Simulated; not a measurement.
# HF: geometry relaxation

HF, computed with RKS PBE0-D4/def2-TZVP.

Figures and captions count atoms from 1; the log counts them from 0 in places.

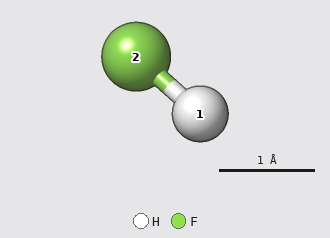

*The structure as given in the input (ball-and-stick view, seen at an oblique angle; atoms are numbered from 1 in the order of the input).*

Bond lengths as drawn: F–H 0.96 Å.

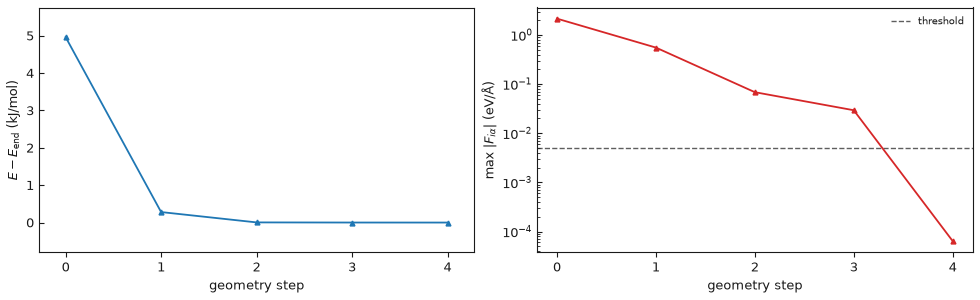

*Progress of the relaxation, step by step (the first geometry is step 0 here and step 1 in the log).*

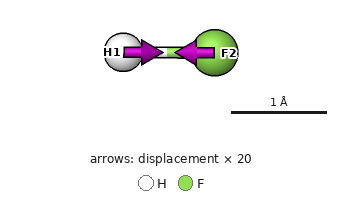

*The starting structure with the displacements as pink arrows, magnified 20 times (ball-and-stick view, seen at a tilt). The two geometries are laid on each other by the best rigid fit.*

Over 4 geometry steps the energy falls by 4.96 kJ/mol. Largest force component: 2.1 eV/Å at the start, under 0.0001 eV/Å at the end. The largest moves after the best rigid fit, 0.022 Å, are those of H1 and F2. Largest moves by element: H 0.022 Å, F 0.022 Å. Distances before and after: H1–F2 0.963 → 0.920 Å. (Atoms are counted from 1 in the order of the input.)

These pictures come from the run below.

The input:
```yaml
crystal:
  periodic: [false, false, false]
  atoms:
    - {symbol: H, position_ang: [-0.616508, 1.537426, -0.323238]}
    - {symbol: F, position_ang: [-0.793700, 1.766116, -1.242153]}
basis:
  gaussian: {orbitals: def2-TZVP}
hamiltonian: {xc: pbe0, dispersion: d4}
relax: {f_tol: 0.005, max_steps: 200}
```

Run as:
```bash
dft run in.yaml --threads 4 --pin off --events-out ev --progress --plain --max-ram 9574MiB
```

The program's output:
```
Functional definition: PBE0
  name "PBE0"
  cite "Adamo & Barone, J. Chem. Phys. 110, 6158 (1999) doi:10.1063/1.478522"
  cite "Perdew, Burke & Ernzerhof, Phys. Rev. Lett. 77, 3865 (1996) doi:10.1103/PhysRevLett.77.3865"
  parent pbe
  parameter a = 0.25
  parameter kappa = 0.804
  parameter beta = 0.06672455060314922
  exchange = (1 - a)*pbe_x(kappa = kappa, mu = beta*pi^2/3) + a*exact_x
  correlation = pbe_c(beta = beta)
200 factors; their error is unknown
mean field evaluation 1: about -2730.3582 eV, gradient 3.1e1 eV
mean field evaluation 2: about -2728.9154 eV, gradient 4.7e1 eV
mean field evaluation 4: about -2731.7377 eV, gradient 1.5e-1 eV
mean field evaluation 8: about -2731.7503 eV, gradient 1.4e-3 eV
mean field -2731.75027135 eV, -100.3899708254 hartree, gradient 7.5e-6 eV, S^2 0.000000; 0 other end points of the search recorded, 0 dependent functions left out
the calculation of the forces begins
reference -2731.75028037 eV, -100.3899711568 hartree; 5, 5 occupied and 32, 32 virtual orbitals, 200 factors
relax step   1: F+E_penalty+E_count = -2731.75179882 eV  Δ(F+E_penalty+E_count) = +0.000e0 eV  max|allowed force component| = 2.150e0 eV/Å  Δτ_max = 0.0000 Å  (21 SCF iters, accepted)
these checks for a lower state are left out or cut short: starts, cluster_reference, orbital_swaps, neighbouring_geometries, increment
200 factors; their error is unknown
mean field evaluation 16: about -2731.7988 eV, gradient 1.9e-1 eV
mean field -2731.79878544 eV, -100.3917536853 hartree, gradient 2.5e-5 eV, S^2 0.000000; 0 other end points of the search recorded, 0 dependent functions left out
the calculation of the forces begins
reference -2731.79879402 eV, -100.3917540007 hartree; 5, 5 occupied and 32, 32 virtual orbitals, 200 factors
relax step   2: F+E_penalty+E_count = -2731.80030198 eV  Δ(F+E_penalty+E_count) = -4.850e-2 eV  max|allowed force component| = 5.537e-1 eV/Å  Δτ_max = 0.0167 Å  (24 SCF iters, accepted)
these checks for a lower state are left out or cut short: starts, cluster_reference, orbital_swaps, neighbouring_geometries, increment
200 factors; their error is unknown
mean field -2731.80165808 eV, -100.3918592527 hartree, gradient 2.5e-5 eV, S^2 0.000000; 0 other end points of the search recorded, 0 dependent functions left out
the calculation of the forces begins
reference -2731.80166650 eV, -100.3918595622 hartree; 5, 5 occupied and 32, 32 virtual orbitals, 200 factors
relax step   3: F+E_penalty+E_count = -2731.80317099 eV  Δ(F+E_penalty+E_count) = -2.869e-3 eV  max|allowed force component| = 6.853e-2 eV/Å  Δτ_max = 0.0055 Å  (25 SCF iters, accepted)
these checks for a lower state are left out or cut short: starts, cluster_reference, orbital_swaps, neighbouring_geometries, increment
200 factors; their error is unknown
mean field evaluation 32: about -2731.8017 eV, gradient 1.9e-1 eV
mean field -2731.80169195 eV, -100.3918604976 hartree, gradient 2.5e-5 eV, S^2 0.000000; 0 other end points of the search recorded, 0 dependent functions left out
the calculation of the forces begins
reference -2731.80170040 eV, -100.3918608079 hartree; 5, 5 occupied and 32, 32 virtual orbitals, 200 factors
relax step   4: F+E_penalty+E_count = -2731.80320541 eV  Δ(F+E_penalty+E_count) = -3.443e-5 eV  max|allowed force component| = 2.941e-2 eV/Å  Δτ_max = 0.0008 Å  (25 SCF iters, accepted)
these checks for a lower state are left out or cut short: starts, cluster_reference, orbital_swaps, neighbouring_geometries, increment
200 factors; their error is unknown
mean field -2731.80169997 eV, -100.3918607921 hartree, gradient 2.5e-5 eV, S^2 0.000000; 0 other end points of the search recorded, 0 dependent functions left out
the calculation of the forces begins
reference -2731.80170840 eV, -100.3918611022 hartree; 5, 5 occupied and 32, 32 virtual orbitals, 200 factors
relax step   5: F+E_penalty+E_count = -2731.80321326 eV  Δ(F+E_penalty+E_count) = -7.848e-6 eV  max|allowed force component| = 6.393e-5 eV/Å  Δτ_max = 0.0003 Å  (25 SCF iters, accepted)
200 factors; their error is unknown
mean field evaluation 64: about -2731.8017 eV, gradient 6.9e-6 eV
mean field -2731.80169997 eV, -100.3918607921 hartree, gradient 2.5e-5 eV, S^2 0.000000; 1 other end points of the search recorded, 0 dependent functions left out
the calculation of the forces begins
reference -2731.80170840 eV, -100.3918611022 hartree; 5, 5 occupied and 32, 32 virtual orbitals, 200 factors
Total energy: -2731.80322170 eV, -100.3919167147 hartree
Atom 0 at    -0.620492     1.542568    -0.343901 Å, force    -0.000012     0.000016    -0.000064 eV/Å
Atom 1 at    -0.789716     1.760974    -1.221490 Å, force     0.000012    -0.000016     0.000064 eV/Å
Dipole moment:     0.073723    -0.095149     0.382325 e Å
```

Trajectory as extended XYZ (Å, eV, eV/Å), 5 frames, from step=1 to step=5:
```
2
Properties=species:S:1:pos:R:3:forces:R:3 step=1 energy=-2731.75180
H    -0.6165    1.5374   -0.3232   -0.4145   0.5350  -2.1496
F    -0.7937    1.7661   -1.2422    0.4145  -0.5350   2.1496
2
Properties=species:S:1:pos:R:3:forces:R:3 step=2 energy=-2731.80030
H    -0.6196    1.5414   -0.3392   -0.1068   0.1378  -0.5537
F    -0.7906    1.7622   -1.2262    0.1068  -0.1378   0.5537
2
Properties=species:S:1:pos:R:3:forces:R:3 step=3 energy=-2731.80317
H    -0.6206    1.5427   -0.3445    0.0132  -0.0171   0.0685
F    -0.7896    1.7608   -1.2209   -0.0132   0.0171  -0.0685
2
Properties=species:S:1:pos:R:3:forces:R:3 step=4 energy=-2731.80321
H    -0.6204    1.5425   -0.3437   -0.0057   0.0073  -0.0294
F    -0.7898    1.7610   -1.2217    0.0057  -0.0073   0.0294
2
Properties=species:S:1:pos:R:3:forces:R:3 step=5 energy=-2731.80321
H    -0.6205    1.5426   -0.3439    0.0000   0.0000  -0.0001
F    -0.7897    1.7610   -1.2215    0.0000   0.0000   0.0001
```

Summary:

| quantity | value |
| --- | --- |
| outcome | converged |
| total energy | −2731.8032 eV |
| mean-field energy | −2731.8017 eV |
| dispersion energy | −0.0015 eV |
| SCF solution under orbital rotations | stable |
| largest force (length of the vector) at the end | under 0.001 eV/Å |
| dipole moment | 1.93 D |
| hardware | 4 threads of Arm Neoverse V2, 23 GiB of memory available, shared host |
| peak memory | 0.41 GiB |

The PBE0-D4/def2-TZVP relaxation behind this (2 atoms in its input) took 0.5 s of wall time on 4 threads of Arm Neoverse V2. The machine was shared, and the program was a development build.
